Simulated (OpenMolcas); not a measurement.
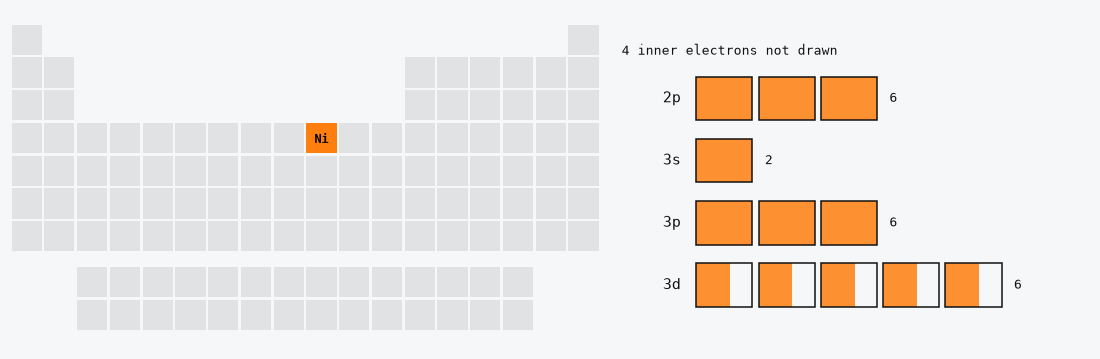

Fig. 1: Left, the place of nickel in the periodic table; right, the outer shells of the leading configuration of the lowest level: a box for each of the 2l + 1 orbitals, shaded by the share of the shell that is filled, with the electron count at the right.

Run report: Ni⁴⁺, multiconfigurational calculation

System: Ni⁴⁺, among 6 point charges of −1.76 e at 1.79 Å, octahedron (Oh), whose field is part of the energies.
Method: state-averaged SS-CASPT2, IPEA shift 0.25, imaginary shift 0.1 hartree, closed shells 3s 3p correlated, active space 6 electrons in the shell 3d, basis ANO-RCC-VDZP, DKH2 scalar Hamiltonian, spin-orbit coupling by RASSI with atomic mean-field integrals (OpenMolcas).

**Input**
```
&GATEWAY
Coord
1

Ni 0.0 0.0 0.0
Basis=ANO-RCC-VDZP
Group=XYZ
NoMove
AngMom=0.0 0.0 0.0
AMFI
XField
3 Angstrom 0
1.790000 0.000000 0.000000 -1.760000
0.000000 1.790000 0.000000 -1.760000
0.000000 0.000000 1.790000 -1.760000
&SEWARD
&RASSCF
FileOrb=start.orb
Symmetry=1
Spin=5
nActEl=6 0 0
Inactive=3 6
Ras2=5 0
CIRoot=5 5 1
SDav=5
CIMx=300
Iter=120 100
PrWF=0.3
OrbListing=Nothing
MaxOrb=0
>>> COPY $Project.JobIph JOB001
&RASSCF
FileOrb=start.orb
Symmetry=1
Spin=3
nActEl=6 0 0
Inactive=3 6
Ras2=5 0
CIRoot=45 45 1
SDav=45
CIMx=300
Iter=120 100
PrWF=0.3
OrbListing=Nothing
MaxOrb=0
>>> COPY $Project.JobIph JOB002
&RASSCF
FileOrb=start.orb
Symmetry=1
Spin=1
nActEl=6 0 0
Inactive=3 6
Ras2=5 0
CIRoot=50 50 1
SDav=50
CIMx=300
Iter=120 100
PrWF=0.3
OrbListing=Nothing
MaxOrb=0
>>> COPY $Project.JobIph JOB003
&RASSI
NrOfJobIphs=3 5 45 50
1 2 3 4 5
1 2 3 4 5 6 7 8 9 10 11 12 13 14 15 16 17 18 19 20 21 22 23 24 25 26 27
28 29 30 31 32 33 34 35 36 37 38 39 40 41 42 43 44 45
1 2 3 4 5 6 7 8 9 10 11 12 13 14 15 16 17 18 19 20 21 22 23 24 25 26 27
28 29 30 31 32 33 34 35 36 37 38 39 40 41 42 43 44 45 46 47 48 49 50
IphNames
JOB001
JOB002
JOB003
EJob
SpinOrbit
DIPRint=1.0
SOCoupling=1000.0
Subsets=2
Property=9
'ANGMOM' 1 'ANGMOM' 2 'ANGMOM' 3 'MLTPL  1' 1 'MLTPL  1' 2 'MLTPL  1' 3
'AMFI' 1 'AMFI' 2 'AMFI' 3
SOProperty=3
'ANGMOM' 1 'ANGMOM' 2 'ANGMOM' 3
>>> COPY JOB001 $Project.JobIph
&CASPT2
Multistate=5 1 2 3 4 5
NoMult
Frozen=2 3
IPEA=0.25
Imaginary=0.1
MaxIter=60
WThr=0.0 0.3 0.05
PrWF=0.5
NoMix
>>> COPY JOB002 $Project.JobIph
&CASPT2
Multistate=45 1 2 3 4 5 6 7 8 9 10 11 12 13 14 15 16 17 18 19 20 21 22
23 24 25 26 27 28 29 30 31 32 33 34 35 36 37 38 39 40 41 42 43 44 45
NoMult
Frozen=2 3
IPEA=0.25
Imaginary=0.1
MaxIter=60
WThr=0.0 0.3 0.05
PrWF=0.5
NoMix
>>> COPY JOB003 $Project.JobIph
&CASPT2
Multistate=50 1 2 3 4 5 6 7 8 9 10 11 12 13 14 15 16 17 18 19 20 21 22
23 24 25 26 27 28 29 30 31 32 33 34 35 36 37 38 39 40 41 42 43 44 45 46
47 48 49 50
NoMult
Frozen=2 3
IPEA=0.25
Imaginary=0.1
MaxIter=60
WThr=0.0 0.3 0.05
PrWF=0.5
NoMix
```

The file start.orb holds starting orbitals from an earlier step. A driver script formed the levels outside the program, from RASSI's spin-orbit matrix and the CASPT2 energies (for multi-state variants, the effective Hamiltonian), averaged over the components of each term or state. The log and the time are those of the CASPT2 step.

Hardware: 1 thread of Arm Neoverse V1, 24 GiB of memory available, shared host.

Launched with:
```bash
OMP_NUM_THREADS=1 MOLCAS_MEM=1689 MOLCAS_PROJECT=a pymolcas a.inp > a.log  # once for each step of the input, in one work folder
```

**The program's output (extracts)**
```
--- CASPT2 ---
Orbital specifications:
      -----------------------

      Symmetry species                           1   2
                                                ag  au
      Frozen orbitals                            2   3
      Inactive orbitals                          1   3
      Active orbitals                            5   0
      Secondary orbitals                         7  13
      Deleted orbitals                           0   0
      Number of basis functions                 15  19
Type of calculation                        SS-CASPT2
      Fock operator                              state-specific
      IPEA shift                                 0.25
      Real shift                                 0.00
      Imaginary shift                            0.10
      The input orbitals will be transformed to quasi-canonical
Reference energy:       -1527.4978387606
      E2 (Non-variational):      -0.2963888474
      Shift correction:          -0.0000530351
      E2 (Variational):          -0.2964418824
      Total energy:           -1527.7942806430
      Residual norm:              0.0000004803
      Reference weight:           0.96463
      Contributions to the CASPT2 correlation energy
      Active & Virtual Only:         -0.0854421687
      One Inactive Excited:          -0.1474614464
      Two Inactive Excited:          -0.0634852323
Reference energy:       -1527.4978387606
      E2 (Non-variational):      -0.2963900759
      Shift correction:          -0.0000531010
      E2 (Variational):          -0.2964431769
      Total energy:           -1527.7942819375
      Residual norm:              0.0000005266
      Reference weight:           0.96463
      Contributions to the CASPT2 correlation energy
      Active & Virtual Only:         -0.0854439200
      One Inactive Excited:          -0.1474609508
      Two Inactive Excited:          -0.0634852051
::    CASPT2 Root  1     Total energy:  -1527.79428064
::    CASPT2 Root  2     Total energy:  -1527.79428194
::    CASPT2 Root  3     Total energy:  -1527.79428112
::    CASPT2 Root  4     Total energy:  -1527.77652157
::    CASPT2 Root  5     Total energy:  -1527.77651706
--- CASPT2 ---
Orbital specifications:
      -----------------------

      Symmetry species                           1   2
                                                ag  au
      Frozen orbitals                            2   3
      Inactive orbitals                          1   3
      Active orbitals                            5   0
      Secondary orbitals                         7  13
      Deleted orbitals                           0   0
      Number of basis functions                 15  19
Type of calculation                        SS-CASPT2
      Fock operator                              state-specific
      IPEA shift                                 0.25
      Real shift                                 0.00
      Imaginary shift                            0.10
      The input orbitals will be transformed to quasi-canonical
Reference energy:       -1527.3704018631
      E2 (Non-variational):      -0.3009636332
      Shift correction:          -0.0000525871
      E2 (Variational):          -0.3010162202
      Total energy:           -1527.6714180833
      Residual norm:              0.0000001213
      Reference weight:           0.96428
      Contributions to the CASPT2 correlation energy
      Active & Virtual Only:         -0.0853855551
      One Inactive Excited:          -0.1554479218
      Two Inactive Excited:          -0.0601301563
Reference energy:       -1527.3704018631
      E2 (Non-variational):      -0.3001237920
      Shift correction:          -0.0000521347
      E2 (Variational):          -0.3001759267
      Total energy:           -1527.6705777898
      Residual norm:              0.0000001457
      Reference weight:           0.96449
      Contributions to the CASPT2 correlation energy
      Active & Virtual Only:         -0.0851028089
      One Inactive Excited:          -0.1550003641
      Two Inactive Excited:          -0.0600206190
::    CASPT2 Root  1     Total energy:  -1527.67141808
::    CASPT2 Root  2     Total energy:  -1527.67057779
::    CASPT2 Root  3     Total energy:  -1527.67125491
::    CASPT2 Root  4     Total energy:  -1527.66512133
::    CASPT2 Root  5     Total energy:  -1527.66503937
::    CASPT2 Root  6     Total energy:  -1527.66529542
::    CASPT2 Root  7     Total energy:  -1527.66146366
::    CASPT2 Root  8     Total energy:  -1527.66132331
::    CASPT2 Root  9     Total energy:  -1527.66122305
::    CASPT2 Root 10     Total energy:  -1527.65437048
::    CASPT2 Root 11     Total energy:  -1527.65448431
::    CASPT2 Root 12     Total energy:  -1527.66079931
::    CASPT2 Root 13     Total energy:  -1527.66079755
::    CASPT2 Root 14     Total energy:  -1527.66088562
::    CASPT2 Root 15     Total energy:  -1527.64954140
::    CASPT2 Root 16     Total energy:  -1527.64957935
::    CASPT2 Root 17     Total energy:  -1527.64963049
::    CASPT2 Root 18     Total energy:  -1527.64259687
::    CASPT2 Root 19     Total energy:  -1527.64339019
::    CASPT2 Root 20     Total energy:  -1527.64270465
::    CASPT2 Root 21     Total energy:  -1527.64609110
::    CASPT2 Root 22     Total energy:  -1527.63806767
::    CASPT2 Root 23     Total energy:  -1527.63807864
::    CASPT2 Root 24     Total energy:  -1527.63812924
::    CASPT2 Root 25     Total energy:  -1527.62791746
::    CASPT2 Root 26     Total energy:  -1527.62784322
::    CASPT2 Root 27     Total energy:  -1527.62073363
::    CASPT2 Root 28     Total energy:  -1527.61899065
::    CASPT2 Root 29     Total energy:  -1527.61891392
::    CASPT2 Root 30     Total energy:  -1527.61892250
--- CASPT2 ---
Orbital specifications:
      -----------------------

      Symmetry species                           1   2
                                                ag  au
      Frozen orbitals                            2   3
      Inactive orbitals                          1   3
      Active orbitals                            5   0
      Secondary orbitals                         7  13
      Deleted orbitals                           0   0
      Number of basis functions                 15  19
Type of calculation                        SS-CASPT2
      Fock operator                              state-specific
      IPEA shift                                 0.25
      Real shift                                 0.00
      Imaginary shift                            0.10
      The input orbitals will be transformed to quasi-canonical
Reference energy:       -1527.3152740164
      E2 (Non-variational):      -0.2958889011
      Shift correction:          -0.0000475099
      E2 (Variational):          -0.2959364110
      Total energy:           -1527.6112104274
      Residual norm:              0.0000000373
      Reference weight:           0.96609
      Contributions to the CASPT2 correlation energy
      Active & Virtual Only:         -0.0839967416
      One Inactive Excited:          -0.1514618858
      Two Inactive Excited:          -0.0604302737
Reference energy:       -1527.3073809390
      E2 (Non-variational):      -0.2982272438
      Shift correction:          -0.0000496972
      E2 (Variational):          -0.2982769410
      Total energy:           -1527.6056578800
      Residual norm:              0.0000000822
      Reference weight:           0.96526
      Contributions to the CASPT2 correlation energy
      Active & Virtual Only:         -0.0837641734
      One Inactive Excited:          -0.1567044520
      Two Inactive Excited:          -0.0577586183
::    CASPT2 Root  1     Total energy:  -1527.61121043
::    CASPT2 Root  2     Total energy:  -1527.60565788
::    CASPT2 Root  3     Total energy:  -1527.60627076
::    CASPT2 Root  4     Total energy:  -1527.60621787
::    CASPT2 Root  5     Total energy:  -1527.59985217
::    CASPT2 Root  6     Total energy:  -1527.59987186
::    CASPT2 Root  7     Total energy:  -1527.59978362
::    CASPT2 Root  8     Total energy:  -1527.59359475
::    CASPT2 Root  9     Total energy:  -1527.59352738
::    CASPT2 Root 10     Total energy:  -1527.58861389
::    CASPT2 Root 11     Total energy:  -1527.59472723
::    CASPT2 Root 12     Total energy:  -1527.58793130
::    CASPT2 Root 13     Total energy:  -1527.58812752
::    CASPT2 Root 14     Total energy:  -1527.58776791
::    CASPT2 Root 15     Total energy:  -1527.59019761
::    CASPT2 Root 16     Total energy:  -1527.59008254
::    CASPT2 Root 17     Total energy:  -1527.59069827
::    CASPT2 Root 18     Total energy:  -1527.58107840
::    CASPT2 Root 19     Total energy:  -1527.58132095
::    CASPT2 Root 20     Total energy:  -1527.57510315
::    CASPT2 Root 21     Total energy:  -1527.57512663
::    CASPT2 Root 22     Total energy:  -1527.57507724
::    CASPT2 Root 23     Total energy:  -1527.56134974
::    CASPT2 Root 24     Total energy:  -1527.56685561
::    CASPT2 Root 25     Total energy:  -1527.56670886
::    CASPT2 Root 26     Total energy:  -1527.56670555
::    CASPT2 Root 27     Total energy:  -1527.54956385
::    CASPT2 Root 28     Total energy:  -1527.54954739
::    CASPT2 Root 29     Total energy:  -1527.51674021
::    CASPT2 Root 30     Total energy:  -1527.51197490
```

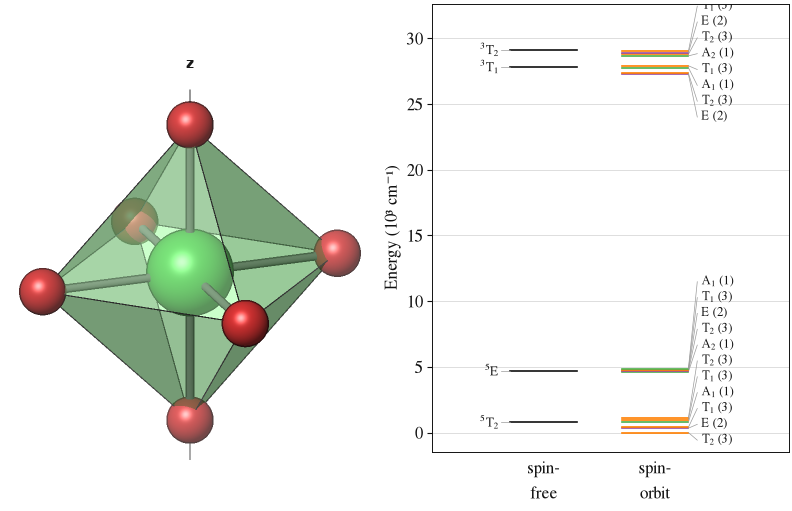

Fig. 2: Ni⁴⁺ (3d⁶) among 6 point charges of −1.76 e at 1.79 Å, arranged as: octahedron (Oh), with its levels. Labels give the representation in O, Td, D4 or D3 as the site allows (double group for half-integer spin) where it could be assigned and, in brackets, the degeneracy; spin-free states, where drawn, share the zero of the spin-orbit levels. The ground level is T₂, 3-fold degenerate, 100 % from states of spin multiplicity 5. The next level lies at 330 cm⁻¹ (E). The lowest spin-free state is ⁵T₂, from the free-ion D term; of the same spin there follows at 3,900 cm⁻¹ (⁵E) above it.

**Results in brief**

| quantity | value |
| --- | --- |
| outcome | converged; degenerate states are split by up to 330 cm⁻¹ |
| energy of the lowest spin-free term | −1527.79428 hartree |
| energy of the lowest spin-orbit level | −1527.79778 hartree |
| CASPT2 correlation energy | −0.2964 hartree |
| largest spread among components of a term | 329.6 cm⁻¹ |
| lowest reference weight | 0.955 |
| wall time | 7 s |

**Notes**

The components of ³T2, which symmetry makes degenerate, are split by 330 cm⁻¹ in CASPT2, and those of 13 more by over 50 cm⁻¹. This is an artefact; the levels of such states rest on averages and are uncertain by about as much. Caveats: point charges lack covalency, field too small at true ligand charges; small active space favours high spin, ground spin may be wrong.
